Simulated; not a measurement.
# Infrared spectrum of SrLaAlO₄ from first principles

SrLaAlO₄ (space group I4mm, No. 107), a = 3.753 Å and c = 12.414 Å. The modes were computed with PBEsol by linear response (a plane-wave cutoff of 420 eV and 8 × 8 × 8 k-points), at the computed lattice constants. Each line is drawn with a width of 8 cm⁻¹, chosen for the plot; the lines are those of transverse modes, and the longitudinal ones of polar modes lie higher.

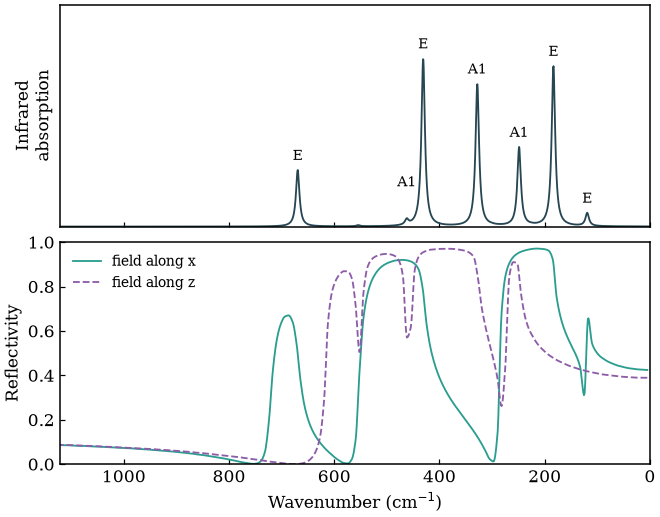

**At which wavenumber is the strongest infrared line?** 431.0 cm⁻¹.

**How many lines does the infrared spectrum show, counting those above 3 % of the strongest?** Seven, although there are 18 optical modes at the zone centre.

| frequency (cm⁻¹) | modes | symmetry | infrared (strongest = 100) |
| --- | --- | --- | --- |
| 119.2 | 2 | E | 7.8 |
| 183.4 | 2 | E | 95 |
| 224.8 | 1 | A1 | 0.1 |
| 248.6 | 1 | A1 | 47 |
| 286.9 | 2 | E | 0 |
| 300.1 | 2 | E | 0.1 |
| 328.1 | 1 | A1 | 85 |
| 343.7 | 1 | B1 | 0 |
| 431.0 | 2 | E | 100 |
| 462.2 | 1 | A1 | 3.2 |
| 554.3 | 1 | A1 | 0.7 |
| 669.5 | 2 | E | 34 |

With the field along x more than 80 % of the light is reflected from about 180 to 275 cm⁻¹ and from about 435 to 530 cm⁻¹: reststrahlen bands. The reflectivity treats each mode as an oscillator whose damping is assumed to be 2 % of its frequency.

Whether SrLaAlO₄ takes this structure at room conditions isn't tested here.

Cost of the run (DFPT phonons, PBEsol, SrLaAlO4, 7 atoms, k-mesh 8×8×8, cutoff 420 eV): 9.3 min of wall time on 4 threads of Intel Xeon at 2.70GHz, shared host.
